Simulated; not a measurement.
**BiOBr (P4/nmm): the gap up the ladder of methods**

What gap does each level of theory give for BiOBr (P4/nmm), and in what time?

Main program and level: unnamed code; density functionals, hybrids and G0W0, plane waves, PAW.

The database entry behind the starting cell differs from later determinations by our own check (0.1 to 0.3 % short, probably kX units), so it need not match the best structure at ambient conditions.

## (1) The structure

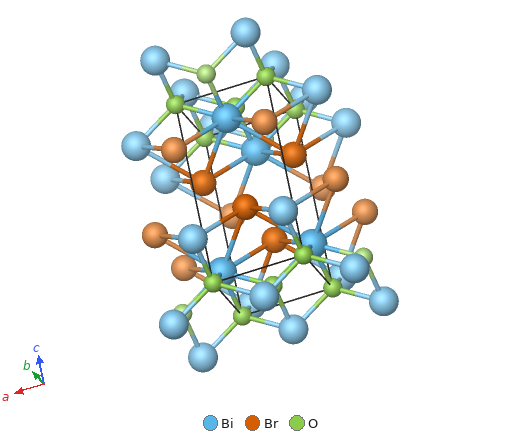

Start, viewed from a free direction; bismuth blue, bromine orange, oxygen green. Some periodic images of atoms are drawn too.

The cell and positions come from the Crystallography Open Database and are kept as given unless a step says otherwise. Spin-orbit coupling is left out unless a step names it. The default PAW set here is soft_2. Its files were made with PBE.

## (2) LDA on the 6×6×4 mesh

This step: DFT, LDA, plane waves, PAW.

input.yaml reads:

```yaml
crystal:
  lattice:
    - [3.916, 0.0, 0.0]
    - [0.0, 3.916, 0.0]
    - [0.0, 0.0, 8.077]
  atoms:
    - { symbol: Bi, position: [0.0, 0.5, 0.154] }
    - { symbol: Bi, position: [0.5, 0.0, 0.846] }
    - { symbol: Br, position: [0.0, 0.5, 0.653] }
    - { symbol: Br, position: [0.5, 0.0, 0.347] }
    - { symbol: O, position: [0.0, 0.0, 0.0] }
    - { symbol: O, position: [0.5, 0.5, 0.0] }
kpoints:
  mp_grid: { grid: [6, 6, 4] }
  band_path:
    path:
      - [0.0, 0.0, 0.0]
      - [0.0, 0.5, 0.0]
      - [0.5, 0.5, 0.0]
      - [0.0, 0.0, 0.5]
      - [0.0, 0.5, 0.5]
      - [0.5, 0.5, 0.5]
      - [0.0, 0.4, 0.5]
    npoints: 1
hamiltonian:
  xc: lda
scf:
  occupations: { method: fixed }
  n_extra_bands: 6
output:
  forces: true
  stress: true
  eigenvalues: true
  write_density: true
  write_potential: true
  elf: true
  volumetric_format: npy
```

Command:

```console
dft run input.yaml --threads 3 --pin off --max-ram 64512MiB --backend cuda --events-out ev --progress --plain --runs-dir out --devices 1 --max-vram 24GiB  # rebuilt from the run's record
```

Numbers of over 12 decimals in the logs are rounded to 6 here.

Output:

```text
scf.n_extra_bands = 6 over 28 filled bands (N_el = 56.0): the run solves 34 bands
GPUs: using 1 of 1 available (devices: 1).
Engine: dft, x86_64-unknown-linux-gnu
Pseudopotentials: kind: paw
Pseudopotential: Bi, paw, valence charge 15, recommended cutoff 420 eV (normal), Bi.paw
Pseudopotential: Br, paw, valence charge 7, recommended cutoff 420 eV (normal), Br.paw
Pseudopotential: O, paw, valence charge 6, recommended cutoff 420 eV (normal), O.paw
Functional definition: SPW92
  exchange = slater_x
  correlation = pw_c
device memory: the entry about to start is reckoned to put 1.8 GiB on a device that reports 76.3 GiB free (of which the cap on the GPU budget leaves the run 24.0 GiB)
GPU FFT provider: cuFFT
GPU libraries: cuBLAS 13.8.1, cuFFT 12.4.0, cuSOLVER 12.3.2
Crystal: 6 atoms, lattice volume = 123.861 Å³
Basis set: ecut = 420 eV, 2419 PW (Γ)
Bands: 34, of which v1, the nominal top of the filled ones, is band 28 counted from 1 (27 counted from 0)
Symmetry: 16 space group operations
Space group: P4/nmm (ITA 129), of the structure as read, at distance tolerance 5.0e-5 Å
k-points: 30 of 144
Non-local potential: Bi, projectors of the file, l = 0: 2, l = 1: 2, l = 2: 2, l = 3: 2
Non-local potential: Br, projectors of the file, l = 0: 2, l = 1: 2, l = 2: 2
Non-local potential: O, projectors of the file, l = 0: 2, l = 1: 2, l = 2: 1
PAW form: soft (Blöchl's): semilocal exchange-correlation on the pseudo side does not see the compensation charge
PAW frozen core: Bi, regenerated for the run's functional, and the local potential with it (the file was generated under x = pbe(κ = 0.804, μ = 0.219515), c = pbe(β = 0.066725))
PAW frozen core: Br, regenerated for the run's functional, and the local potential with it (the file was generated under x = pbe(κ = 0.804, μ = 0.219515), c = pbe(β = 0.066725))
PAW frozen core: O, regenerated for the run's functional, and the local potential with it (the file was generated under x = pbe(κ = 0.804, μ = 0.219515), c = pbe(β = 0.066725))
PAW one-centre angular grid: Bi, 590 points (default); XC on 64 Gauss nodes
PAW one-centre angular grid: Br, 110 points (default); XC on 64 Gauss nodes
PAW one-centre angular grid: O, 110 points (default); XC on 64 Gauss nodes
Initial density: superposition of atomic densities (neutral atoms: chi_scale 0, normalization atom), corrected by the library's trained network
Initial wavefunctions: pseudopotential atomic-orbital guess
GPU buffer pool allocated for 39366 grid points (all kernels)
GPU transforms: local potential and band sums: pruned to the plane-wave sphere, on 27×27×54
Functional: x = slater, c = lda
SCF iter   1: F=—  HF=-30671.933078 eV  |F-HF|=—  |Δ(HF+E_count)|=         —  Δρ=1.12e-2  dr2=1.45e-1  ethr=1.77e-3  ⟨swp⟩=4.8  Hψ=3705  notcnv=0  defer=116
preconditioner: auto → Resta (q_TF=auto, 2.390 Å⁻¹)  ε∞=3.4  [insulator: Δε(μ)=2.014 eV  Ē_g=16.277 eV  n_scr=30 (ndim 8)  ℏωp=25.0 eV  f_vac=0.002  ε∞_Penn≈3.4]
SCF iter   2: F=—  HF=-30671.908430 eV  |F-HF|=—  |Δ(HF+E_count)|=   2.46e-2  Δρ=6.03e-3  dr2=5.17e-2  ethr=2.59e-4  ⟨swp⟩=2.0  Hψ=1863  notcnv=0  defer=117
SCF iter   3: F=—  HF=-30671.900138 eV  |F-HF|=—  |Δ(HF+E_count)|=   8.29e-3  Δρ=2.09e-3  dr2=4.19e-3  ethr=9.23e-5  ⟨swp⟩=2.2  Hψ=1386  notcnv=0  defer=120
SCF iter   4: F=—  HF=-30671.899123 eV  |F-HF|=—  |Δ(HF+E_count)|=   1.01e-3  Δρ=5.79e-4  dr2=3.27e-4  ethr=7.47e-6  ⟨swp⟩=2.3  Hψ=1400  notcnv=0  defer=120
SCF iter   5: F=—  HF=-30671.898988 eV  |F-HF|=—  |Δ(HF+E_count)|=   1.36e-4  Δρ=8.88e-5  dr2=9.74e-6  ethr=5.85e-7  ⟨swp⟩=2.6  Hψ=1379  notcnv=0  defer=96
SCF iter   6: F=—  HF=-30671.899149 eV  |F-HF|=—  |Δ(HF+E_count)|=   1.61e-4  Δρ=1.97e-5  dr2=4.88e-7  ethr=1.74e-8  ⟨swp⟩=2.4  Hψ=1587  notcnv=0  defer=73
SCF iter   7: F=-30671.899149 eV  HF=-30671.899149 eV  |F-HF|=1.31e-9  |Δ(HF+E_count)|=   1.39e-7  Δρ=2.45e-6  dr2=8.66e-9  ethr=1.79e-10  ⟨swp⟩=16.8  Hψ=10738  notcnv=0
SCF 1 converged in 7 iterations: F = -30671.899149 eV  dr2 = 8.66e-9
[...]
device memory: the entry about to start is reckoned to put 1.4 GiB on a device that reports 77.6 GiB free (of which the cap on the GPU budget leaves the run 24.0 GiB)
NSCF: frozen V_eff on 7 k-points
SCF converged after 7 iterations
Free energy (F): -30671.899149 eV
Harris-Foulkes:  -30671.899149 eV  (|F-HF|=1.31e-9)
Internal energy: -30671.899149 eV  (E = F + TS)
E sigma→0 (E₀):  -30671.899149 eV
Fermi energy:    7.225989 eV
--- Per-component energies (eV) ---
  E_band       = -239.438611
  E_kinetic    = 1219.261139
  E_local      = -5452.978218  (includes V_loc(G=0)·N_el)
  E_nonlocal   = 1379.486057
  E_hartree    = 1989.982235
  E_xc         = -970.776943
  E_vxc        = -688.183859  (∫ρ·V_xc dr)
  E_paw        = -25321.044469  (= ΣΔE_a)
  E_vpaw       = -676.996562  (= ΣTr[D̂ρ^β])
  E_aug_tail   = 0.003955  (compensation charges beyond the density's cutoff)
  E_ewald      = -3516.430001
  E_core_change = 0.597096  (= ΣΔE_core)
  E_smearing   = -0.000000  (= −TS)
  E_closure    = 0.000000  (closes the sum)
  Σ components = -30671.899149   (vs F -30671.899149, Δ=0.00e0)
--- Forces (eV/Å), atoms counted from 1 ---
  atom   1  Bi     0.00000000     0.00000000    -0.05460518
  atom   2  Bi    -0.00000000     0.00000000     0.05460518
  atom   3  Br    -0.00000000     0.00000000     0.19218624
  atom   4  Br     0.00000000     0.00000000    -0.19218624
  atom   5  O      0.00000000     0.00000000    -0.00000000
  atom   6  O     -0.00000000     0.00000000     0.00000000
  max |Σ_I F_I| component: 0.00e0 eV/Å
--- Stress (GPa, compression-positive) ---
       -2.779860       0.000000      -0.000000
        0.000000      -2.779860       0.000000
       -0.000000       0.000000      -2.137754
  P = ⅓ Tr σ = -2.5658 GPa (-25.658 kbar)
--- Band table (eV; the first three rows and the last of 30) ---
  k-point 0: bands = [... 24 lower, 6.2315, 6.5007, 6.5007, 6.5690, 9.5245, 10.4354, 12.1104, 12.1104, ... 2 higher]
  k-point 1: bands = [... 24 lower, 6.2004, 6.6892, 6.6892, 6.8462, 9.3957, 10.0656, 12.0210, 12.0210, ... 2 higher]
  k-point 2: bands = [... 24 lower, 6.3015, 6.8156, 6.8156, 7.1212, 9.3357, 9.6181, 11.9350, 11.9350, ... 2 higher]
  k-point 29: bands = [... 24 lower, 6.1462, 6.1462, 6.2268, 6.2268, 11.2201, 11.2201, 12.4926, 12.4926, ... 2 higher]
```

It took 5.4 s on 1 × NVIDIA H100 80GB HBM3 (shared by 3 runs) with 3 threads of AMD EPYC 7R13 (Zen 3), shared host; peak memory 0.99 GiB; 3.3 s of CPU time.

Numbers from this step:

```yaml
pressure: -2.566 GPa
gap: 2.043 eV
valence_top_at: k = (0.000, 0.400, 0.500)
conduction_bottom_at: Z
least_direct_gap: 2.214 eV
```

Over mesh and listed points the gap is 2.043 eV, from k = (0.000, 0.400, 0.500) to k = (0.000, 0.000, 0.500). The least direct gap found is 2.214 eV, at k = (0.000, 0.000, 0.500). On the 6×6×4 mesh alone the same run gives 2.110 eV, so that mesh misses an edge of LDA: 2.110 − 2.043 = +0.067 eV.

## (3) PBE on the 6×6×4 mesh

Levels along a band path and on the mesh show where this functional puts the band edges.

This step: DFT, PBE, plane waves, PAW.

input.yaml, the sections that differ from step 2:

```yaml
kpoints:
  mp_grid: { grid: [6, 6, 4] }
  band_path:
    path:
      - [[0.0, 0.0, 0.0], [0.0, 0.5, 0.0], [0.5, 0.5, 0.0], [0.0, 0.0, 0.0], [0.0, 0.0, 0.5], [0.0, 0.5, 0.5], [0.5, 0.5, 0.5], [0.0, 0.0, 0.5]]
      - [[0.0, 0.5, 0.0], [0.0, 0.5, 0.5]]
      - [[0.5, 0.5, 0.0], [0.5, 0.5, 0.5]]
    npoints: 10
hamiltonian:
  xc: pbe
scf:
  occupations: { method: fermi_dirac, width: 0.02 }
  n_extra_bands: 6
# crystal, output: as in step 2
```

Output:

```text
[...]
GPUs: using 1 of 1 available (devices: 1).
[...]
GPU FFT provider: cuFFT
GPU libraries: cuBLAS 13.8.1, cuFFT 12.4.0, cuSOLVER 12.3.2
Crystal: 6 atoms, lattice volume = 123.861 Å³
Basis set: ecut = 420 eV, 2419 PW (Γ), exchange–correlation on 54×54×108 points (8 copies of the dense FFT grid, shifted against one another)
Bands: 34, of which v1, the nominal top of the filled ones, is band 28 counted from 1 (27 counted from 0)
Symmetry: 16 space group operations
[...]
k-points: 30 of 144
[...]
GPU buffer pool allocated for 39366 grid points (all kernels)
[...]
SCF iter   1: F=—  HF=-31496.003101 eV  |F-HF|=—  |Δ(HF+E_count)|=         —  Δρ=1.40e-3  dr2=2.50e-3  ethr=1.77e-3  ⟨swp⟩=7.9  Hψ=4729  notcnv=0
[...]
atom   1  Bi     0.00000000     0.00000000     0.40944985
  atom   2  Bi    -0.00000000     0.00000000    -0.40944985
  atom   3  Br    -0.00000000     0.00000000     0.01350572
  atom   4  Br     0.00000000     0.00000000    -0.01350572
  atom   5  O      0.00000000     0.00000000    -0.00000000
  atom   6  O     -0.00000000     0.00000000     0.00000000
  max |Σ_I F_I| component: 5.55e-17 eV/Å
--- Stress (GPa, compression-positive) ---
        4.002621       0.000000      -0.000000
        0.000000       4.002621       0.000000
       -0.000000       0.000000       3.866616
  P = ⅓ Tr σ = 3.9573 GPa (39.573 kbar)
--- Band table (eV; the first three rows and the last of 30) ---
  k-point 0: bands = [... 24 lower, 6.5541, 6.8246, 6.8246, 6.9305, 10.0053, 10.9294, 12.5988, 12.5988, ... 2 higher]
  k-point 1: bands = [... 24 lower, 6.5845, 7.0036, 7.0036, 7.1903, 9.8811, 10.5825, 12.5129, 12.5129, ... 2 higher]
  k-point 2: bands = [... 24 lower, 6.6783, 7.1246, 7.1246, 7.4413, 9.8105, 10.1785, 12.4304, 12.4304, ... 2 higher]
  k-point 29: bands = [... 24 lower, 6.4756, 6.4756, 6.5902, 6.5902, 11.6550, 11.6550, 12.9826, 12.9826, ... 2 higher]
[key lines of the parts left out:]
SCF converged after 6 iterations
Free energy (F): -31496.004310 eV
Fermi energy:    8.719851 eV
```

The job ended after 6.2 s (1 × NVIDIA H100 80GB HBM3 (shared by 3 runs) with 3 threads; peak memory 1.1 GiB; 6.5 s of CPU time).

This step gave:

- pressure: 3.957 GPa
- filled bands: 28
- gap: 2.167 eV
- valence top at: k = (0.000, 0.400, 0.500)
- conduction bottom at: Z
- least direct gap: 2.369 eV

Over mesh and path the gap is 2.167 eV, from k = (0.000, 0.400, 0.500) to k = (0.000, 0.000, 0.500). The least direct gap found is 2.369 eV, at k = (0.000, 0.000, 0.500). On the 6×6×4 mesh alone the same run gives 2.226 eV, so that mesh misses an edge of PBE: 2.226 − 2.167 = +0.059 eV. PBE against LDA: 2.167 − 2.043 = +0.124 eV, with the same mesh, files and cutoff, and both edges at the same k points.

## (4) PBE+SOC on the 6×6×4 mesh

This run has two-component orbitals with spin-orbit coupling.

This step: DFT, PBE with spin-orbit coupling, plane waves, PAW.

input.yaml, the sections that differ from step 3:

```yaml
kpoints:
  mp_grid: { grid: [6, 6, 4] }
  band_path:
    path:
      - [0.0, 0.0, 0.0]
      - [0.0, 0.5, 0.0]
      - [0.5, 0.5, 0.0]
      - [0.0, 0.0, 0.5]
      - [0.0, 0.5, 0.5]
      - [0.5, 0.5, 0.5]
      - [0.0, 0.4, 0.5]
    npoints: 1
scf:
  occupations: { method: fixed }
  n_extra_bands: 12
magnetization:
  noncollinear: true
  spin_orbit: true
output:
  forces: true
  stress: true
  eigenvalues: true
# crystal, hamiltonian: as in step 3
```

Output:

```text
[...]
GPUs: using 1 of 1 available (devices: 1).
[...]
non-collinear run that drives no moment, with spin-orbit: no starting moment large enough to seed its density (crystal.atoms[].spin), no starting occupations that ask for one, no magnetisation constraint and no magnetic field, so the semilocal B_xc is pinned to zero
[...]
k-point 0: bands = [... 52 lower, 6.9768, 6.9768, 7.0470, 7.0470, 9.6583, 9.6583, 10.1403, 10.1403, ... 8 higher]
  k-point 1: bands = [... 52 lower, 7.1477, 7.1477, 7.2794, 7.2794, 9.5409, 9.5409, 9.9156, 9.9156, ... 8 higher]
  k-point 2: bands = [... 52 lower, 7.2635, 7.2635, 7.5067, 7.5067, 9.4969, 9.4969, 9.5923, 9.5923, ... 8 higher]
  k-point 29: bands = [... 52 lower, 6.4854, 6.4854, 6.4854, 6.4854, 11.0900, 11.0900, 11.0900, 11.0900, ... 8 higher]
[key lines of the parts left out:]
SCF converged after 8 iterations
Magnetization: |M| = 0.0000 μB,  M = (+0.0000, +0.0000, +0.0000) μB
Free energy (F): -31579.577045 eV
Fermi energy:    7.595323 eV
P = ⅓ Tr σ = 4.3384 GPa (43.384 kbar)
```

Run time: 4.3 s. Hardware: 1 × NVIDIA H100 80GB HBM3 (shared by 3 runs) with 3 threads; peak memory 1.1 GiB; 7.3 s of CPU time.

This step gave:

```
pressure             : 4.338 GPa
gap                  : 1.850 eV
valence top at       : k = (0.000, 0.400, 0.500)
conduction bottom at : Z
least direct gap     : 1.990 eV
```

Over mesh and listed points the gap is 1.850 eV, from k = (0.000, 0.400, 0.500) to k = (0.000, 0.000, 0.500). The least direct gap found is 1.990 eV, at k = (0.000, 0.000, 0.500). On the 6×6×4 mesh alone the same run gives 1.902 eV, so that mesh misses an edge of PBE+SOC: 1.902 − 1.850 = +0.052 eV. The pressure in this cell is 4 GPa; the cell is kept. PBE+SOC against PBE: 1.850 − 2.167 = −0.317 eV, with the same mesh, set of files (read in its fully relativistic form for the spin-orbit run) and cutoff, and both edges at the same k points. The spin-orbit run sees mesh and listed points alone, so its gap is an upper bound: the coupling can move an edge off these points, and the change over the zone, its sign included where it is small, is not known.

## (5) r2SCAN on the 6×6×4 mesh

r2SCAN is a meta-GGA: it depends on the kinetic-energy density as well as on the density and its gradient.

This step: DFT, r2SCAN, plane waves, PAW.

Changes to input.yaml since step 4:

```diff
@@ -25,9 +25,6 @@
 hamiltonian:
-  xc: pbe
+  xc: r2scan
 scf:
   occupations: { method: fixed }
-  n_extra_bands: 12
-magnetization:
-  noncollinear: true
-  spin_orbit: true
+  n_extra_bands: 6
 output:
```

Output:

```text
[...]
GPUs: using 1 of 1 available (devices: 1).
[...]
GPU FFT provider: cuFFT
GPU libraries: cuBLAS 13.8.1, cuFFT 12.4.0, cuSOLVER 12.3.2
Crystal: 6 atoms, lattice volume = 123.861 Å³
Basis set: ecut = 500 eV, 3133 PW (Γ), exchange–correlation on 120×120×240 points (64 copies of the dense FFT grid, shifted against one another)
[...]
k-point 0: bands = [... 24 lower, 6.2009, 6.4870, 6.4870, 6.6558, 10.1290, 11.0143, 12.7461, 12.7461, ... 2 higher]
  k-point 1: bands = [... 24 lower, 6.2286, 6.6631, 6.6631, 6.9026, 9.9951, 10.6925, 12.6607, 12.6607, ... 2 higher]
  k-point 2: bands = [... 24 lower, 6.3156, 6.7821, 6.7821, 7.1379, 9.8975, 10.3352, 12.5789, 12.5789, ... 2 higher]
  k-point 29: bands = [... 24 lower, 6.1310, 6.1310, 6.1696, 6.1696, 11.7856, 11.7856, 13.1569, 13.1569, ... 2 higher]
[key lines of the parts left out:]
SCF converged after 7 iterations
Free energy (F): -31547.212738 eV
Fermi energy:    7.296716 eV
P = ⅓ Tr σ = 1.4656 GPa (14.656 kbar)
```

Wall time 8.3 s (1 × NVIDIA H100 80GB HBM3 (shared by 3 runs) with 3 threads); peak memory 1.1 GiB.

Numbers from this step:

```yaml
pressure: 1.466 GPa
gap: 2.546 eV
valence_top_at: k = (0.000, 0.400, 0.500)
conduction_bottom_at: Z
least_direct_gap: 2.760 eV
```

Over mesh and listed points the gap is 2.546 eV, from k = (0.000, 0.400, 0.500) to k = (0.000, 0.000, 0.500). The least direct gap found is 2.760 eV, at k = (0.000, 0.000, 0.500). On the 6×6×4 mesh alone the same run gives 2.601 eV, so that mesh misses an edge of r2SCAN: 2.601 − 2.546 = +0.055 eV. r2SCAN against PBE: 2.546 − 2.167 = +0.379 eV. The runs also differ in plane-wave cutoff (420 eV and 500 eV), so how much of this comes from the functional alone is not known.

## (6) HSE06 on the 4×4×2 mesh

HSE06 mixes in a quarter of exact exchange at short range.

This step: DFT, HSE06, plane waves, PAW.

Changes to input.yaml since step 5:

```diff
@@ -13,3 +13,3 @@
 kpoints:
-  mp_grid: { grid: [6, 6, 4] }
+  mp_grid: { grid: [4, 4, 2] }
   band_path:
@@ -25,3 +25,3 @@
 hamiltonian:
-  xc: r2scan
+  xc: hse06
 scf:
```

Output:

```text
[...]
--- Band table (eV; the first three rows and the last of 12) ---
  k-point 0: bands = [... 24 lower, 5.7195, 6.0301, 6.0301, 6.2279, 10.2528, 11.1761, 12.9589, 12.9589, ... 2 higher]
  k-point 1: bands = [... 24 lower, 5.7618, 6.3400, 6.3400, 6.7342, 10.0126, 10.4433, 12.7821, 12.7821, ... 2 higher]
  k-point 2: bands = [... 24 lower, 6.1909, 6.3716, 6.4502, 6.7629, 11.8939, 12.1820, 12.1920, 12.7025, ... 2 higher]
  k-point 11: bands = [... 24 lower, 5.5087, 5.5087, 5.6301, 5.6301, 11.9430, 11.9430, 13.4358, 13.4358, ... 2 higher]
[key lines of the parts left out:]
Free energy (F): -31506.443490 eV
Fermi energy:    6.821216 eV
P = ⅓ Tr σ = 0.5800 GPa (5.800 kbar)
```

Wall time 19 s (1 × NVIDIA H100 80GB HBM3 (shared by 3 runs) with 3 threads); peak memory 2 GiB.

This step gave:

```
gap                     : 3.035 eV
valence top at          : k = (0.000, 0.400, 0.500)
conduction bottom at    : Z
least direct gap        : 3.278 eV
exact-exchange fraction : 0.25
```

Over mesh and listed points the gap is 3.035 eV, from k = (0.000, 0.400, 0.500) to k = (0.000, 0.000, 0.500). The least direct gap found is 3.278 eV, at k = (0.000, 0.000, 0.500). On the 4×4×2 mesh alone the same run gives 3.191 eV, so that mesh misses an edge of HSE06: 3.191 − 3.035 = +0.156 eV. HSE06 against PBE: 3.035 − 2.167 = +0.868 eV. The runs also differ in mesh (6×6×4 and 4×4×2), so how much of this comes from the functional alone is not known. The program's warnings for this run: stress exchange threshold loose; stress scf threshold loose.

(Continued in part 2 of 2.)

[Paths, hosts, dates, memory and timing lines, banners, echoed tables and standing remarks are left out of the program output.]

[Logs are printed without paths, hosts, clocks, repeated set-up lines and the standing remarks that a program may print on its own settings, such as how far it seeks lower states.]

[Runs of the session that timed out or met a known fault of the program may be left out.]

[Cells called generated may have been cut or substituted from an entry of the Crystallography Open Database or the Materials Project.]

[Hosts, paths, dates, database ids (printed as entryN), source tags and the programs' standing remarks are cut or masked in the printed files.]

[Where an RPA ε∞ is given, it is that of the G0W0 mesh and is not shown converged in it. Names of k-points follow the symmetry that the program found, which can be lower than the space group named. Band edges on a path are those of the sampled points; other points can move an edge, and change direct to indirect where valleys lie close.]

[Hybrid gaps are those of their k-mesh and are not shown converged in it.]
